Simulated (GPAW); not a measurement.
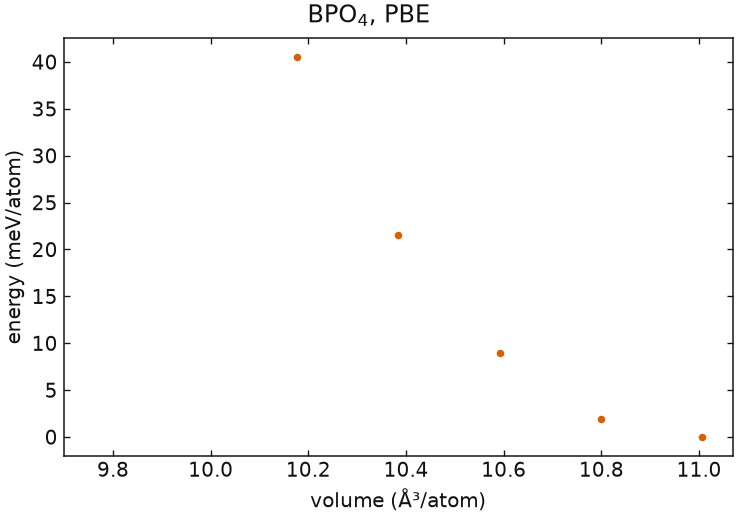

The figure shows the energy against volume for BPO₄, space group I-4 (No. 82).

Cell as given: a = 4.517 Å, b = 4.517 Å, c = 4.517 Å, α = 122.70°, β = 122.70°, γ = 85.39°; 6 atoms.

Calculation (GPAW 26.7.0): PAW DFT in plane waves, on a grid or in atomic orbitals, no spin polarisation; energies at scaled volumes of the given cell, shape and fractions fixed, counted from the fit's minimum, third-order Birch-Murnaghan fit. Level: PBE.

- k mesh: 5×5×5
- occupations: Fermi–Dirac
- smearing width: 0.05 eV
- potentials: GPAW PAW data sets (gpaw data 1.2.1)
- program settings: basis fd

The points at volume 9.76 Å³/atom and 9.97 Å³/atom are left out of the plot. What values does the calculation give there?

```csv
volume (Å³/atom),energy (meV/atom)
9.76,99.92
9.97,66.35
```

Limits of the calculation: coarse k mesh; the fit and the printed pressures don't fully agree, or the minimum lies near the end of the range; grid eggbox errors; shape and atomic fractions are frozen while scaling, which makes layered, chain and framework solids too stiff.

The PBE equation of state behind this (6 atoms in its input) took 7.1 min (wall time) on one thread of AMD EPYC 7B13 (Zen 3). The host was shared with other jobs, which can slow a run.
